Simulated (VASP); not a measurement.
# Density of states of SnSe

SnSe (space group Pnma, No. 62), a = 11.783 Å, b = 4.210 Å and c = 4.557 Å. A PBE calculation by VASP (4 × 9 × 9 k-points). The cell was relaxed with PBE. Zero is the top of the valence band.

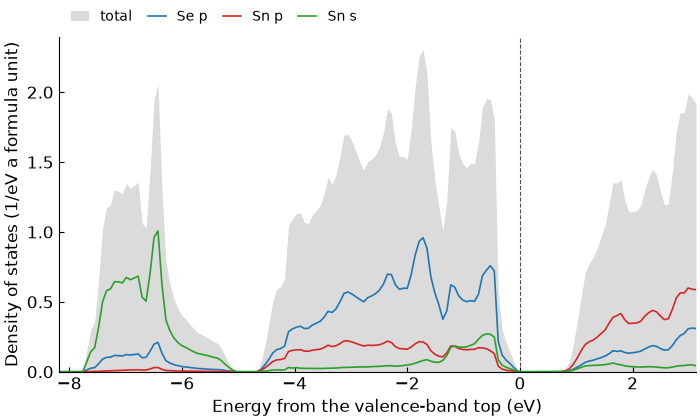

On the mesh of the run the filled and the empty states are 0.62 eV apart. The filled states reach without a break from zero down to about −4.6 eV and hold 6 electrons a formula unit; taken together they are mainly Se p (about 35 %). The next group, from −7.7 to −5.1 eV, holds 2 electrons: mainly Sn s (about 50 %). The run's other 12 electrons a formula unit lie deeper. Gaps from PBE tend to be too small. The curves by orbital and the shares of the total count only what lies inside spheres round the atoms; the rest lies between them. Spin–orbit coupling is left out; with Sn in the crystal it would split and shift some of these bands, gaps included. SnSe is reported in other crystal structures too.

Cost of the run (VASP, SCF and DOS, PBE, SnSe, 8 atoms, k-mesh 4×9×9, cutoff 400 eV): 5.3 min of wall time on 4 MPI ranks of AMD EPYC 7R43 (Zen 3), shared host.
